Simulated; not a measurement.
## Magnetic starts on NiBi

Several magnetic starts are tried on NiBi.

Main program and level: unnamed code; PBE with U = 5.4 eV on Ni d, ortho-atomic projectors; plane waves, U on orthogonalised atomic orbitals unless named otherwise, collinear spin, no spin–orbit coupling.

The database entry behind the starting cell lists a pressure of 36.8 GPa, so it need not match the best structure at ambient conditions.

## (1) Set-up

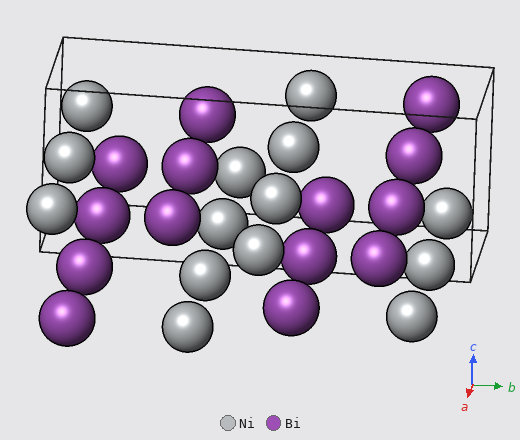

The cell as given, slightly off an axis (nickel light grey, bismuth purple). 3×1×1 cells are drawn. This picture shows the conventional cell, with its axes. Some periodic images of atoms are drawn too.

As a file:

```cif
data_structure
_symmetry_space_group_name_H-M 'Cmcm'
_symmetry_Int_Tables_number 63
_cell_length_a 3.3873
_cell_length_b 9.4079
_cell_length_c 3.7587
_cell_angle_alpha 90.000
_cell_angle_beta 90.000
_cell_angle_gamma 90.000
_cell_volume 119.78
loop_
_atom_site_label
_atom_site_type_symbol
_atom_site_symmetry_multiplicity
_atom_site_Wyckoff_symbol
_atom_site_fract_x
_atom_site_fract_y
_atom_site_fract_z
_atom_site_occupancy
Ni1 Ni 4 c 0.50000 0.92120 0.25000 1
Bi1 Bi 4 c 0.50000 0.64140 0.25000 1
```

## (2) Which atoms carry moments

One run in the crystal's own cell, under PBE with U = 5.4 eV on Ni d, ortho-atomic projectors, shows which elements keep a moment. Transition or f elements with 0.3 μB or more enter the spin model; moments induced on other atoms do not.

input.yaml

```yaml
crystal:
  lattice:
    - [1.69365, -4.70395, 0.0]
    - [1.69365, 4.70395, 0.0]
    - [0.0, 0.0, 3.7587]
  atoms:
    - { symbol: Ni, position: [0.5788, 0.4212, 0.25], spin: 1.0 }
    - { symbol: Ni, position: [0.4212, 0.5788, 0.75], spin: 1.0 }
    - { symbol: Bi, position: [0.8586, 0.1414, 0.25] }
    - { symbol: Bi, position: [0.1414, 0.8586, 0.75] }
magnetization:
  spin_polarized: true
kpoints:
  mp_grid: { grid: [12, 12, 10] }
hamiltonian:
  xc: pbe
  hubbard:
    sites: [{ species: Ni, l: d, u_eff: 5.4 }]
    projectors: ortho-atomic
scf:
  occupations: { method: fermi_dirac, width: 0.1 }
output:
  eigenvalues: true
```

Command:

```
dft run input.yaml --threads 4 --pin off --max-ram 8192MiB --backend cpu --events-out ev --progress --plain --runs-dir out
```

Numbers of over 12 decimals in the logs are rounded to 6 here.

What it wrote:

```text
Engine: dft, aarch64-unknown-linux-gnu
Pseudopotentials: kind: paw
Pseudopotential: Ni, paw, valence charge 18, recommended cutoff 420 eV (normal), Ni.paw
Pseudopotential: Bi, paw, valence charge 15, recommended cutoff 420 eV (normal), Bi.paw
Functional definition: PBE
  parameter kappa = 0.804
  parameter beta = 0.066725
  exchange = pbe_x(kappa = kappa, mu = beta*pi^2/3)
  correlation = pbe_c(beta = beta)
Crystal: 4 atoms, lattice volume = 59.890 Å³
Basis set: ecut = 420 eV, 1183 PW (Γ)
Bands: 41, of which v1, the nominal top of the filled ones, is band 33 counted from 1 (32 counted from 0)
Symmetry: 8 space group operations
Space group: Cmcm (ITA 63), of the structure as read, at distance tolerance 3.9e-5 Å
Magnetic group: BNS 63.457 (UNI 555), of the structure as read, at distance tolerance 3.9e-5 Å
k-points: 258 of 1440
Non-local potential: Ni, projectors of the file, l = 0: 3, l = 1: 2, l = 2: 3, l = 3: 1
Non-local potential: Bi, projectors of the file, l = 0: 2, l = 1: 2, l = 2: 2, l = 3: 2
PAW form: soft (Blöchl's): semilocal exchange-correlation on the pseudo side does not see the compensation charge
PAW one-centre angular grid: Ni, 590 points (default); XC on 64 Gauss nodes
PAW one-centre angular grid: Bi, 590 points (default); XC on 64 Gauss nodes
Initial density: superposition of atomic densities (chi_scale 0.1, normalization cell)
Starting moments: Σ|m| = 2 μB on 2 of 4 sites
Initial wavefunctions: pseudopotential atomic-orbital guess
Functional: x = pbe(κ = 0.804, μ = 0.219515), c = pbe(β = 0.066725)
SCF iter   1: F=—  HF=-36470.184515 eV  |F-HF|=—  |Δ(HF+E_count)|=         —  Δρ=1.82e-1 (↑4.93e-2 ↓1.82e-1)  dr2=2.89e1  dr2_m=2.64e0  M=0.192 μB ∫|m|=0.351 μB  β_m=0.30  ethr=3.10e-3  ⟨swp⟩=7.6  Hψ=86992  notcnv=0  defer=56
preconditioner: auto → Kerker (q_TF=auto, 2.773 Å⁻¹)  [metal: Δε(μ)=0.011 eV  Ē_g=17.752 eV  σ=0.100 eV  W_gap=0.03  n_scr=26 (ndim 8)  ℏωp=33.9 eV  f_vac=0.000  D(μ)=1.12/eV (n_scr^D=4)]
spin=Collinear: Kerker preconditioning applied to the charge; magnetization (m = ρ↑ − ρ↓) channel mixes plain (no charge-response kernel on spin).
SCF iter   2: F=—  HF=-36467.388093 eV  |F-HF|=—  |Δ(HF+E_count)|=    2.80e0  Δρ=6.28e-2 (↑3.53e-2 ↓6.28e-2)  dr2=4.29e0  dr2_m=1.03e0  M=0.271 μB ∫|m|=0.477 μB  β_m=0.30  ethr=3.10e-3  ⟨swp⟩=3.1  Hψ=48543  notcnv=0  defer=905
SCF iter   3: F=—  HF=-36466.880939 eV  |F-HF|=—  |Δ(HF+E_count)|=   5.07e-1  Δρ=4.71e-2 (↑2.89e-2 ↓4.71e-2)  dr2=2.41e0  dr2_m=6.23e-1  M=0.220 μB ∫|m|=0.405 μB  β_m=0.30  ethr=3.10e-3  ⟨swp⟩=2.0  Hψ=28261  notcnv=0  defer=880
[...]
SCF 1 converged in 16 iterations: F = -36466.395871 eV  dr2 = 9.17e-10
[...]
Symmetry: 1 space group operations
k-points: 724 of 1440 (time reversal used)
[...]
spin=Collinear: Kerker preconditioning applied to the charge; magnetization (m = ρ↑ − ρ↓) channel mixes plain (no charge-response kernel on spin).
[...]
an SCF from ferromagnetic starting moments (1.00, 1.00, 0.00, 0.00 Bohr magnetons, atom by atom) was given up at its iteration 5, no further under the state that the run had reached than its residuals left open, since its moments had collapsed: that state stands; the SCF set out from the atoms and, under a Hubbard term, can stand on another filling of the shells than the run's state, so that by this SCF it is not known whether that order lies lower
WARN: the starting moments were not kept: the SCF closed with an absolute magnetisation of 3.4e-6 μB, where they sum to 2 μB in size (2 sites). That is at most 0.1 of that sum. Measured as dr2_m measures the in/out step, that magnetisation stands 5.6e-12 eV from none, at or under the dr2_threshold of 1.0e-7 eV: it is no larger than a step whose dr2_m would equal this threshold. The system may hold no moment; this SCF [...]
SCF converged after 16 iterations
Magnetization: -0.0000 μB (33.0000 up, 33.0000 down)
Absolute magnetization: 0.0000 μB (∫|ρ↑−ρ↓|, with the PAW one-centre terms)
Spin contamination: 0.0000 ħ² per cell (⟨S²⟩ above its minimum at these occupations)
Per-site moments (μB) at R_I (Å): [(-7.38066274409332e-7, 0.987445), (-7.380662747481383e-7, 0.987445), (2.2504340313686635e-8, 1.071488), (2.2504340787167994e-8, 1.071488)]
Free energy (F): -36466.395871 eV
Harris-Foulkes:  -36466.395871 eV  (|F-HF|=8.66e-10)
Internal energy: -36466.352620 eV  (E = F + TS)
E sigma→0 (E₀):  -36466.374245 eV
Entropy (-TS):   -0.043251 eV (-10.813 meV/atom)
Fermi energy:    20.230191 eV
--- Per-component energies (eV) ---
  E_band       = -422.407150
  E_kinetic    = 1204.126856
  E_local      = -10188.514099  (includes V_loc(G=0)·N_el)
  E_nonlocal   = 2425.200930
  E_hartree    = 4184.934921
  E_xc         = -479.214238
  E_vxc        = -517.275451  (∫ρ·V_xc dr)
  E_hubbard    = 3.827922  (on-site DFT+U / exact-exchange correction)
  E_vhub       = -42.175126  (the Hubbard potential's part of the band-sum identity)
  E_paw        = -24615.145699  (= ΣΔE_a)
  E_vpaw       = -1673.637028  (= ΣTr[D̂ρ^β])
  E_aug_tail   = 0.000134  (compensation charges beyond the density's cutoff)
  E_ewald      = -9001.569346
  E_smearing   = -0.043251  (= −TS)
  E_closure    = -0.000000  (closes the sum)
  Σ components = -36466.395871   (vs F -36466.395871, Δ=0.00e0)
--- Band table (eV; the first three rows and the last of 516) ---
  k-point 0 ↑: bands = [... 29 lower, 17.7384, 17.9275, 18.5257, 21.1718, 21.9951, 22.6587, 24.0864, 25.3266, ... 4 higher]
  k-point 1 ↑: bands = [... 29 lower, 17.8351, 17.8557, 18.4613, 21.6246, 22.2461, 22.7721, 23.1731, 25.1353, ... 4 higher]
  k-point 2 ↑: bands = [... 29 lower, 17.7367, 17.8652, 18.2685, 21.8401, 21.8902, 22.9050, 23.1142, 25.2212, ... 4 higher]
  k-point 257 ↓: bands = [... 29 lower, 17.5938, 18.2160, 18.2160, 23.7752, 23.7752, 24.8830, 24.8830, 26.4747, ... 4 higher]
Occupation matrices written to <dir>
```

Wall time 1.8 min (4 threads of Arm Neoverse V1, shared host); peak memory 2.9 GiB; 6.4 min of CPU time.

No atom keeps a moment above 0.05 μB.

The run ends non-magnetic; no element reaches 0.3 μB.

## (3) Parallel+ start

The parallel start is run again with a narrower occupation width, which is kinder to small moments.

Edit input.yaml of step 2 so:

```diff
@@ -20,3 +20,3 @@
 scf:
-  occupations: { method: fermi_dirac, width: 0.1 }
+  occupations: { method: fermi_dirac, width: 0.08 }
 output:
```

What it wrote:

```text
[...]
Crystal: 4 atoms, lattice volume = 59.890 Å³
Basis set: ecut = 420 eV, 1183 PW (Γ)
Bands: 41, of which v1, the nominal top of the filled ones, is band 33 counted from 1 (32 counted from 0)
[... 1 set-up line left out ...]
[...]
k-points: 258 of 1440
[...]
Starting moments: Σ|m| = 2 μB on 2 of 4 sites
[...]
SCF iter   1: F=—  HF=-36470.177887 eV  |F-HF|=—  |Δ(HF+E_count)|=         —  Δρ=1.82e-1 (↑4.93e-2 ↓1.82e-1)  dr2=2.89e1  dr2_m=2.65e0  M=0.189 μB ∫|m|=0.352 μB  β_m=0.30  ethr=3.10e-3  ⟨swp⟩=7.4  Hψ=86603  notcnv=0  defer=59
[...]
SCF iter  16: F=-36466.388159 eV  HF=-36466.388159 eV  |F-HF|=3.20e-10  |Δ(HF+E_count)|=  6.26e-10  Δρ=4.74e-7 (↑4.74e-7 ↓2.97e-7)  dr2=5.13e-10  dr2_m=1.09e-11  M=-0.000 μB ∫|m|=0.000 μB  ethr=1.07e-11  ⟨swp⟩=1.1  Hψ=48671  notcnv=0
SCF 1 converged in 16 iterations: F = -36466.388159 eV  dr2 = 5.13e-10
[...]
[... 1 set-up line left out ...]
k-points: 724 of 1440 (time reversal used)
[...]
SCF converged after 16 iterations
Magnetization: -0.0000 μB (33.0000 up, 33.0000 down)
Absolute magnetization: 0.0000 μB (∫|ρ↑−ρ↓|, with the PAW one-centre terms)
[...]
Per-site moments (μB) at R_I (Å): [(-8.371865671455004e-7, 0.987445), (-8.371865670345336e-7, 0.987445), (4.1813461190932995e-8, 1.071488), (4.181346100666437e-8, 1.071488)]
Free energy (F): -36466.388159 eV
[...]
Internal energy: -36466.361008 eV  (E = F + TS)
E sigma→0 (E₀):  -36466.374584 eV
Entropy (-TS):   -0.027151 eV (-6.788 meV/atom)
Fermi energy:    20.234361 eV
[...]
--- Band table (eV; the first three rows and the last of 516) ---
  k-point 0 ↑: bands = [... 29 lower, 17.7389, 17.9285, 18.5263, 21.1718, 21.9952, 22.6589, 24.0864, 25.3268, ... 4 higher]
  k-point 1 ↑: bands = [... 29 lower, 17.8355, 17.8566, 18.4619, 21.6246, 22.2462, 22.7723, 23.1732, 25.1354, ... 4 higher]
  k-point 2 ↑: bands = [... 29 lower, 17.7376, 17.8657, 18.2691, 21.8403, 21.8902, 22.9051, 23.1143, 25.2213, ... 4 higher]
  k-point 257 ↓: bands = [... 29 lower, 17.5946, 18.2167, 18.2167, 23.7753, 23.7753, 24.8830, 24.8830, 26.4747, ... 4 higher]
Occupation matrices written to <dir>
```

It took 95 s on 4 threads; peak memory 2.8 GiB.

No atom keeps a moment above 0.05 μB.

The run ends non-magnetic.

## (4) Compensated +− start

Some crystals lose a parallel moment but keep an opposed one, so this pattern is tried.

input.yaml, the sections that differ from step 3:

```yaml
crystal:
  lattice:
    - [1.69365, -4.70395, 0.0]
    - [1.69365, 4.70395, 0.0]
    - [0.0, 0.0, 3.7587]
  atoms:
    - { symbol: Ni, position: [0.5788, 0.4212, 0.25], spin: 1.0 }
    - { symbol: Ni, position: [0.4212, 0.5788, 0.75], spin: -1.0 }
    - { symbol: Bi, position: [0.8586, 0.1414, 0.25] }
    - { symbol: Bi, position: [0.1414, 0.8586, 0.75] }
output:
  eigenvalues: true
  write_density: true
  write_potential: true
  elf: true
  volumetric_format: npy
# magnetization, kpoints, hamiltonian, scf: as in step 3
```

What it wrote:

```text
[...]
Crystal: 4 atoms, lattice volume = 59.890 Å³
Basis set: ecut = 420 eV, 1183 PW (Γ)
Bands: 41, of which v1, the nominal top of the filled ones, is band 33 counted from 1 (32 counted from 0)
Symmetry: 4 space group operations
[...]
k-points: 258 of 1440 (time reversal used)
[...]
Starting moments: Σ|m| = 2 μB on 2 of 4 sites
[...]
k-point 1 ↑: bands = [... 29 lower, 17.8355, 17.8566, 18.4618, 21.6246, 22.2462, 22.7723, 23.1732, 25.1354, ... 4 higher]
  k-point 2 ↑: bands = [... 29 lower, 17.7376, 17.8656, 18.2691, 21.8403, 21.8902, 22.9051, 23.1143, 25.2213, ... 4 higher]
  k-point 257 ↓: bands = [... 29 lower, 17.5946, 18.2167, 18.2167, 23.7753, 23.7753, 24.8830, 24.8830, 26.4747, ... 4 higher]
Occupation matrices written to <dir>
[key lines of the parts left out:]
SCF converged after 17 iterations
Magnetization: -0.0000 μB (33.0000 up, 33.0000 down)
Free energy (F): -36466.388159 eV
Fermi energy:    20.234353 eV
```

The job ended after 4.7 min (4 threads; peak memory 2.9 GiB; 18 min of CPU time).

No atom keeps a moment above 0.05 μB.

The run ends non-magnetic.

## (5) Compensated q=(1/2,1/2,1/2) +−+− start

Some crystals lose a parallel moment but keep an opposed one, so this pattern is tried.

input.yaml, the sections that differ from step 4:

```yaml
crystal:
  lattice:
    - [3.3873, -9.4079, 0.0]
    - [3.3873, 0.0, 0.0]
    - [1.69365, -4.70395, 3.7587]
  atoms:
    - { symbol: Ni, position: [0.9538, 0.4212, 0.25], spin: 1.0 }
    - { symbol: Ni, position: [0.4538, 0.4212, 0.25], spin: -1.0 }
    - { symbol: Ni, position: [0.5462, 0.5788, 0.75], spin: 1.0 }
    - { symbol: Ni, position: [0.0462, 0.5788, 0.75], spin: -1.0 }
    - { symbol: Bi, position: [0.2336, 0.1414, 0.25] }
    - { symbol: Bi, position: [0.7336, 0.1414, 0.25] }
    - { symbol: Bi, position: [0.2664, 0.8586, 0.75] }
    - { symbol: Bi, position: [0.7664, 0.8586, 0.75] }
kpoints:
  mp_grid: { grid: [7, 14, 14] }
output:
  eigenvalues: true
# magnetization, hamiltonian, scf: as in step 4
```

What it wrote:

```text
[...]
Crystal: 8 atoms, lattice volume = 119.780 Å³
Basis set: ecut = 420 eV, 2363 PW (Γ)
Bands: 82, of which v1, the nominal top of the filled ones, is band 66 counted from 1 (65 counted from 0)
[... 1 set-up line left out ...]
[...]
k-points: 372 of 1372
[...]
Starting moments: Σ|m| = 4 μB on 4 of 8 sites
[...]
k-point 1 ↑: bands = [... 62 lower, 18.4132, 18.4919, 21.4361, 22.1250, 22.7159, 22.9608, 23.5499, 24.2885, ... 12 higher]
  k-point 2 ↑: bands = [... 62 lower, 18.3924, 18.6568, 21.8591, 22.1522, 22.4881, 22.5799, 22.8901, 23.6418, ... 12 higher]
  k-point 371 ↓: bands = [... 62 lower, 18.9687, 19.5175, 19.9491, 20.4004, 21.1102, 21.6475, 23.8599, 23.8836, ... 12 higher]
Occupation matrices written to <dir>
[key lines of the parts left out:]
SCF converged after 16 iterations
Magnetization: 0.0000 μB (66.0000 up, 66.0000 down)
Free energy (F): -72932.766515 eV
Fermi energy:    20.218120 eV
```

The job ended after 7.7 min (4 threads; peak memory 6.3 GiB; 31 min of CPU time).

No atom keeps a moment above 0.05 μB.

The run ends non-magnetic.

## (6) What came out

```
start “parallel ++”                      : non-magnetic
start “compensated +−”                   : non-magnetic
start “compensated q=(1/2,1/2,1/2) +−+−” : non-magnetic
```

What this shows: NiBi keeps no moment at this level from any start that finished.

[Logs and program files are shortened in this print: banners, set-up blocks, solver, clock and traceback lines can be left out without a mark of their own.]

[Logs are printed without paths, hosts, clocks, repeated set-up lines and the standing remarks that a program may print on its own settings, such as how far it seeks lower states.]

[Hosts, paths, dates, database ids (printed as entryN), source tags and the programs' standing remarks are cut or masked in the printed files.]

[Where a cell is said to come from a database of computed structures, the database is the Materials Project.]
